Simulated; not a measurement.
## Geometry relaxation, with input and output: Al$_{3}$Ni (part 1 of 2)

Al$_{3}$Ni (P-6m2, 4 atoms in the cell), computed with DFT PBE, scalar-relativistic, plane waves, PAW, no spin polarisation.

The structure was made by a generator, so it may or may not be a known phase. Figures and captions count atoms from 1; the log counts them from 0 in places.

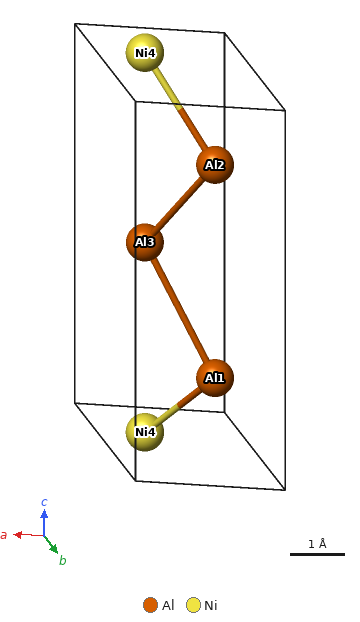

Figure 1. The starting structure (ball-and-stick view of the cell of the calculation, seen at an oblique angle; atoms are numbered from 1 in the order of the input).

Key numbers:

```json
{"quantity": "outcome", "value": "converged"}
{"quantity": "space group (tolerance 0.01 Å)", "value": "P-6m2 (187)"}
{"quantity": "electrons treated", "value": "27"}
{"quantity": "free energy", "value": "−7452.9851 eV"}
{"quantity": "Fermi energy", "value": "10.196 eV"}
{"quantity": "gap on the k-point mesh", "value": "none (metallic)"}
{"quantity": "pressure", "value": "0.00 GPa"}
{"quantity": "final volume", "value": "58.25 Å³"}
{"quantity": "largest force (length of the vector) at the end", "value": "0.002 eV/Å"}
{"quantity": "final cell", "value": "a = 2.830 Å, b = 2.830 Å, c = 8.401 Å, α = 90.00°, β = 90.00°, γ = 120.00°"}
{"quantity": "hardware", "value": "1 thread of Arm Neoverse V2, 24 GiB of memory available, shared host"}
{"quantity": "wall time", "value": "81 s"}
{"quantity": "peak memory", "value": "0.46 GiB"}
```

Remarks:

The run has no spin polarisation, so a magnetic state may lie lower.

Input:
```yaml
crystal:
  lattice:
    - [2.806716864, 0.0, 0.0]
    - [-1.403358432, 2.4306881054, 0.0]
    - [0.0, 0.0, 8.5660456639]
  atoms:
    - { symbol: Al, position: [0.3333333333, 0.6666666667, 0.2191495573] }
    - { symbol: Al, position: [0.3333333333, 0.6666666667, 0.7808504427] }
    - { symbol: Al, position: [0.6666666667, 0.3333333333, 0.5] }
    - { symbol: Ni, position: [0.6666666667, 0.3333333333, 0.0] }
basis:
  ecutwfc: 420
kpoints:
  mp_grid: { grid: [18, 18, 6] }
hamiltonian:
  xc: pbe
scf:
  occupations: { method: gaussian, width: 0.1 }
output:
  forces: true
  stress: true
  eigenvalues: true
  write_density: true
  write_potential: true
  elf: true
  volumetric_format: npy
relax:
  adjacent_minimum: "off"
  f_tol: 0.01
  max_steps: 80
  cell: { stress_tol: 0.05 }
```

Command:
```bash
dft run input.yaml --threads 1 --pin off --max-ram 2560MiB --backend cpu --events-out ev --progress --plain --runs-dir out
```

Log:
```
Engine: dft, aarch64-unknown-linux-gnu
Pseudopotentials: kind: paw
Pseudopotential: Al, paw, valence charge 3, recommended cutoff 420 eV (normal), Al.paw
Pseudopotential: Ni, paw, valence charge 18, recommended cutoff 420 eV (normal), Ni.paw
Functional definition: PBE
  parameter kappa = 0.804
  parameter beta = 0.06672455060314922
  exchange = pbe_x(kappa = kappa, mu = beta*pi^2/3)
  correlation = pbe_c(beta = beta)
Crystal: 4 atoms, lattice volume = 58.440 Å³
Basis set: ecut = 420 eV, 1133 PW (Γ), exchange–correlation on 40×40×120 points (8 copies of the dense FFT grid, shifted against one another)
Bands: 18, of which v1, the nominal top of the filled ones, is band 14 counted from 1 (13 counted from 0)
Symmetry: 12 space group operations
Space group: P-6m2 (ITA 187), of the structure as read, at distance tolerance 3.9e-5 Å
k-points: 148 of 1944 (time reversal used)
Non-local potential: Al, projectors of the file, l = 0: 2, l = 1: 2, l = 2: 1
Non-local potential: Ni, projectors of the file, l = 0: 3, l = 1: 2, l = 2: 3, l = 3: 1
PAW form: soft (Blöchl's): semilocal exchange-correlation on the pseudo side does not see the compensation charge
PAW one-centre angular grid: Al, 110 points (default); XC on 64 Gauss nodes
PAW one-centre angular grid: Ni, 590 points (default); XC on 64 Gauss nodes
Initial density: superposition of atomic densities (neutral atoms: chi_scale 0, normalization atom), corrected by the library's trained network
Initial wavefunctions: pseudopotential atomic-orbital guess
Functional: x = pbe(κ = 0.804, μ = 0.2195149727645171), c = pbe(β = 0.06672455060314922)
SCF iter   1: F=—  HF=-7452.978170 eV  |F-HF|=—  |Δ(HF+E_count)|=         —  Δρ=3.81e-3  dr2=7.64e-3  ethr=1.77e-3  ⟨swp⟩=6.5  Hψ=14919  notcnv=0
preconditioner: auto → none  [metal: Δε(μ)=0.017 eV  Ē_g=6.656 eV  σ=0.100 eV  W_gap=0.10  n_scr=6 (ndim 8)  ℏωp=21.2 eV  f_vac=0.000  D(μ)=1.85/eV (n_scr^D=6)  sad-step TF]
SCF iter   2: F=—  HF=-7452.977565 eV  |F-HF|=—  |Δ(HF+E_count)|=   6.05e-4  Δρ=1.49e-3  dr2=1.76e-3  ethr=2.83e-5  ⟨swp⟩=1.2  Hψ=3890  notcnv=0
SCF iter   3: F=—  HF=-7452.977327 eV  |F-HF|=—  |Δ(HF+E_count)|=   2.38e-4  Δρ=4.01e-4  dr2=1.48e-4  ethr=6.54e-6  ⟨swp⟩=2.1  Hψ=3926  notcnv=0
SCF iter   4: F=—  HF=-7452.977282 eV  |F-HF|=—  |Δ(HF+E_count)|=   4.52e-5  Δρ=3.32e-4  dr2=3.84e-5  ethr=5.49e-7  ⟨swp⟩=2.0  Hψ=4123  notcnv=0
SCF iter   5: F=—  HF=-7452.977315 eV  |F-HF|=—  |Δ(HF+E_count)|=   3.33e-5  Δρ=9.62e-5  dr2=7.28e-6  ethr=1.42e-7  ⟨swp⟩=2.0  Hψ=3616  notcnv=0
SCF iter   6: F=—  HF=-7452.977314 eV  |F-HF|=—  |Δ(HF+E_count)|=   1.05e-6  Δρ=2.17e-5  dr2=4.14e-7  ethr=2.69e-8  ⟨swp⟩=2.0  Hψ=3483  notcnv=0
SCF iter   7: F=-7452.977314 eV  HF=-7452.977314 eV  |F-HF|=4.01e-9  |Δ(HF+E_count)|=   7.31e-9  Δρ=6.19e-6  dr2=9.30e-9  ethr=3.70e-10  ⟨swp⟩=8.7  Hψ=16586  notcnv=0
SCF 1 converged in 7 iterations: F = -7452.977314 eV  dr2 = 9.30e-9
  greatest PAW one-centre occupation: 1.001 electrons in one spin orbital (limit 2), on the Ni atom at site 3 (counted from 0), in its partial waves of l = 1
relax step   1: F+E_penalty+E_count = -7452.97731399 eV  Δ(F+E_penalty+E_count) = +0.000e0 eV  max|allowed force component| = 7.649e-2 eV/Å  Δτ_max = 0.0000 Å  P = -0.152 GPa  Ω = 58.440 Å³  (7 SCF iters, dr2 threshold 1.00e-7 eV, accepted)
Crystal: 4 atoms, lattice volume = 58.050 Å³
Initial density: handed on by an earlier stage of this run
Initial wavefunctions: those handed on with the density
iter 1 solved again at ethr=7.95e-6 eV; its pass at ethr=3.10e-3 eV (dr2=2.15e-3 eV) is discarded
SCF iter   1: F=—  HF=-7452.984234 eV  |F-HF|=—  |Δ(HF+E_count)|=         —  Δρ=1.30e-3  dr2=1.97e-3  ethr=7.95e-6  ⟨swp⟩=2.0  Hψ=16340  notcnv=0
preconditioner: auto → none  [metal: Δε(μ)=0.009 eV  Ē_g=6.669 eV  σ=0.100 eV  W_gap=0.05  n_scr=6 (ndim 8)  ℏωp=21.2 eV  f_vac=0.000  D(μ)=2.14/eV (n_scr^D=12)]
SCF iter   2: F=—  HF=-7452.983943 eV  |F-HF|=—  |Δ(HF+E_count)|=   2.91e-4  Δρ=9.16e-4  dr2=6.41e-4  ethr=7.28e-6  ⟨swp⟩=2.2  Hψ=3659  notcnv=0
SCF iter   3: F=—  HF=-7452.983862 eV  |F-HF|=—  |Δ(HF+E_count)|=   8.07e-5  Δρ=4.95e-4  dr2=2.57e-4  ethr=2.37e-6  ⟨swp⟩=2.0  Hψ=3685  notcnv=0
SCF iter   4: F=—  HF=-7452.983814 eV  |F-HF|=—  |Δ(HF+E_count)|=   4.81e-5  Δρ=6.78e-5  dr2=2.08e-6  ethr=9.52e-7  ⟨swp⟩=2.2  Hψ=3618  notcnv=0
iter 5 did not close the SCF: its close was put off for the readings that it lacked (scf_convergence_deferred on its scf_iter line)
SCF iter   5: F=-7452.983814 eV  HF=-7452.983814 eV  |F-HF|=2.46e-8  |Δ(HF+E_count)|=   3.26e-7  Δρ=1.05e-5  dr2=3.87e-8  ethr=7.70e-9  ⟨swp⟩=2.2  Hψ=3835  notcnv=0
SCF iter   6: F=-7452.983814 eV  HF=-7452.983814 eV  |F-HF|=3.81e-9  |Δ(HF+E_count)|=   4.93e-9  Δρ=3.96e-6  dr2=5.52e-9  ethr=1.43e-10  ⟨swp⟩=5.9  Hψ=16567  notcnv=0
the search or the solves at the SCF's close seem to have found levels that the self-consistency loop had missed (the run counts 1). By its estimate they hold under 1e-12 electrons; where the run keeps them, the occupations were computed again with them
SCF 2 converged in 6 iterations: F = -7452.983814 eV  dr2 = 5.52e-9
relax step   2: F+E_penalty+E_count = -7452.98381383 eV  Δ(F+E_penalty+E_count) = -6.500e-3 eV  max|allowed force component| = 4.432e-2 eV/Å  Δτ_max = 0.0212 Å  P = +0.221 GPa  Ω = 58.050 Å³  energy of the carried Pulay correction = +1.593e-4 eV  (6 SCF iters, dr2 threshold 4.00e-7 eV, accepted)
Crystal: 4 atoms, lattice volume = 58.322 Å³
iter 1 solved again at ethr=1.62e-5 eV; its pass at ethr=3.10e-3 eV (dr2=4.37e-3 eV) is discarded
SCF iter   1: F=—  HF=-7452.985188 eV  |F-HF|=—  |Δ(HF+E_count)|=         —  Δρ=2.00e-3  dr2=4.07e-3  ethr=1.62e-5  ⟨swp⟩=2.1  Hψ=15648  notcnv=0
preconditioner: auto → none  [metal: Δε(μ)=0.002 eV  Ē_g=6.667 eV  σ=0.100 eV  W_gap=0.01  n_scr=6 (ndim 8)  ℏωp=21.2 eV  f_vac=0.000  D(μ)=2.08/eV (n_scr^D=6)]
SCF iter   2: F=—  HF=-7452.984953 eV  |F-HF|=—  |Δ(HF+E_count)|=   2.35e-4  Δρ=8.01e-4  dr2=3.24e-4  ethr=1.51e-5  ⟨swp⟩=1.1  Hψ=2675  notcnv=0
SCF iter   3: F=—  HF=-7452.984952 eV  |F-HF|=—  |Δ(HF+E_count)|=   1.05e-6  Δρ=2.70e-4  dr2=1.88e-4  ethr=1.20e-6  ⟨swp⟩=2.0  Hψ=3648  notcnv=0
SCF iter   4: F=—  HF=-7452.984923 eV  |F-HF|=—  |Δ(HF+E_count)|=   2.91e-5  Δρ=7.03e-5  dr2=2.02e-6  ethr=6.94e-7  ⟨swp⟩=2.2  Hψ=3562  notcnv=0
iter 5 did not close the SCF: its close was put off for the readings that it lacked (scf_convergence_deferred on its scf_iter line)
SCF iter   5: F=-7452.984923 eV  HF=-7452.984923 eV  |F-HF|=6.75e-9  |Δ(HF+E_count)|=   1.47e-7  Δρ=1.99e-5  dr2=6.76e-8  ethr=7.47e-9  ⟨swp⟩=2.3  Hψ=4330  notcnv=0
SCF iter   6: F=-7452.984923 eV  HF=-7452.984923 eV  |F-HF|=9.09e-10  |Δ(HF+E_count)|=   4.17e-8  Δρ=3.43e-6  dr2=2.13e-9  ethr=2.50e-10  ⟨swp⟩=6.0  Hψ=17034  notcnv=0
SCF 3 converged in 6 iterations: F = -7452.984923 eV  dr2 = 2.13e-9
relax step   3: F+E_penalty+E_count = -7452.98492279 eV  Δ(F+E_penalty+E_count) = -1.109e-3 eV  max|allowed force component| = 2.359e-2 eV/Å  Δτ_max = 0.0023 Å  P = -0.181 GPa  Ω = 58.322 Å³  energy of the carried Pulay correction = +4.820e-5 eV  (6 SCF iters, dr2 threshold 4.00e-7 eV, accepted)
Crystal: 4 atoms, lattice volume = 58.249 Å³
Basis set: ecut = 420 eV, 1145 PW (Γ), exchange–correlation on 40×40×120 points (8 copies of the dense FFT grid, shifted against one another)
iter 1 solved again at ethr=1.40e-6 eV; its pass at ethr=3.10e-3 eV (dr2=3.78e-4 eV) is discarded
SCF iter   1: F=—  HF=-7452.985121 eV  |F-HF|=—  |Δ(HF+E_count)|=         —  Δρ=4.84e-4  dr2=3.84e-4  ethr=1.40e-6  ⟨swp⟩=2.1  Hψ=15322  notcnv=0
preconditioner: auto → none  [metal: Δε(μ)=0.005 eV  Ē_g=6.670 eV  σ=0.100 eV  W_gap=0.03  n_scr=6 (ndim 8)  ℏωp=21.2 eV  f_vac=0.000  D(μ)=2.09/eV (n_scr^D=6)]
SCF iter   2: F=—  HF=-7452.985102 eV  |F-HF|=—  |Δ(HF+E_count)|=   1.86e-5  Δρ=3.48e-4  dr2=5.57e-5  ethr=1.40e-6  ⟨swp⟩=1.5  Hψ=2848  notcnv=0
SCF iter   3: F=—  HF=-7452.985108 eV  |F-HF|=—  |Δ(HF+E_count)|=   5.72e-6  Δρ=9.31e-5  dr2=2.88e-5  ethr=2.06e-7  ⟨swp⟩=2.0  Hψ=3695  notcnv=0
iter 4 did not close the SCF: its close was put off for the readings that it lacked (scf_convergence_deferred on its scf_iter line)
SCF iter   4: F=-7452.985104 eV  HF=-7452.985104 eV  |F-HF|=3.12e-8  |Δ(HF+E_count)|=   4.30e-6  Δρ=2.23e-5  dr2=1.63e-7  ethr=1.07e-7  ⟨swp⟩=2.2  Hψ=3558  notcnv=0
iter 5 did not close the SCF: its close was put off for the readings that it lacked (scf_convergence_deferred on its scf_iter line)
SCF iter   5: F=-7452.985104 eV  HF=-7452.985104 eV  |F-HF|=6.23e-9  |Δ(HF+E_count)|=   1.49e-8  Δρ=4.13e-6  dr2=8.91e-9  ethr=6.03e-10  ⟨swp⟩=2.1  Hψ=4505  notcnv=0
SCF iter   6: F=-7452.985104 eV  HF=-7452.985104 eV  |F-HF|=2.09e-11  |Δ(HF+E_count)|=  7.12e-10  Δρ=1.17e-6  dr2=3.12e-10  ethr=3.30e-11  ⟨swp⟩=5.7  Hψ=15161  notcnv=0
SCF 4 converged in 6 iterations: F = -7452.985104 eV  dr2 = 3.12e-10
relax step   4: F+E_penalty+E_count = -7452.98510372 eV  Δ(F+E_penalty+E_count) = -1.809e-4 eV  max|allowed force component| = 2.221e-3 eV/Å  Δτ_max = 0.0013 Å  P = -0.002 GPa  Ω = 58.249 Å³  energy of the carried Pulay correction = +7.803e-5 eV  (6 SCF iters, dr2 threshold 3.19e-7 eV, accepted)
Initial wavefunctions: pseudopotential atomic-orbital guess (no wavefunctions were taken with the density)
iter 1 solved again at ethr=1.31e-6 eV; its pass at ethr=3.10e-3 eV (dr2=3.54e-4 eV) is discarded
SCF iter   1: F=—  HF=-7452.985098 eV  |F-HF|=—  |Δ(HF+E_count)|=         —  Δρ=1.47e-4  dr2=2.88e-7  ethr=1.31e-6  ⟨swp⟩=2.0  Hψ=20733  notcnv=0
eigensolver tolerance schedule: the retry pair's looser diagonalisation over-reported the residual by 1228.89 of it (diagonalisation noise at 1.09 of the residual, at the tolerance the schedule requests for it); recorded, not acted on — ethr = c·dr2/N_el stays at c = 1.0e-1
preconditioner: auto → none  [metal: Δε(μ)=0.010 eV  Ē_g=6.669 eV  σ=0.100 eV  W_gap=0.06  n_scr=6 (ndim 8)  ℏωp=21.2 eV  f_vac=0.000  D(μ)=2.10/eV (n_scr^D=6)]
SCF iter   2: F=—  HF=-7452.985132 eV  |F-HF|=—  |Δ(HF+E_count)|=   3.41e-5  Δρ=7.36e-5  dr2=7.56e-8  ethr=1.07e-9  ⟨swp⟩=2.0  Hψ=4458  notcnv=0
SCF iter   3: F=—  HF=-7452.985138 eV  |F-HF|=—  |Δ(HF+E_count)|=   6.58e-6  Δρ=5.09e-6  dr2=5.63e-9  ethr=2.80e-10  ⟨swp⟩=1.3  Hψ=3080  notcnv=0
SCF iter   4: F=—  HF=-7452.985138 eV  |F-HF|=—  |Δ(HF+E_count)|=   1.50e-8  Δρ=1.20e-6  dr2=2.73e-9  ethr=2.09e-11  ⟨swp⟩=2.0  Hψ=3778  notcnv=0
SCF iter   5: F=—  HF=-7452.985138 eV  |F-HF|=—  |Δ(HF+E_count)|=  1.98e-10  Δρ=7.32e-7  dr2=1.66e-10  ethr=1.01e-11  ⟨swp⟩=2.1  Hψ=3501  notcnv=0
SCF iter   6: F=-7452.985138 eV  HF=-7452.985138 eV  |F-HF|=1.36e-11  |Δ(HF+E_count)|=  3.29e-10  Δρ=1.32e-7  dr2=2.63e-11  ethr=1.00e-12  ⟨swp⟩=5.2  Hψ=11589  notcnv=0
SCF 5 converged in 6 iterations: F = -7452.985138 eV  dr2 = 2.63e-11
relax step   5: F+E_penalty+E_count = -7452.98513825 eV  Δ(F+E_penalty+E_count) = -3.453e-5 eV  max|allowed force component| = 2.324e-3 eV/Å  Δτ_max = 0.0000 Å  P = -0.000 GPa  Ω = 58.249 Å³  stress off target by 8.58e-3 GPa  SCF on the basis re-selected at this cell (its energy is not comparable with the rows above)  (6 SCF iters)
```
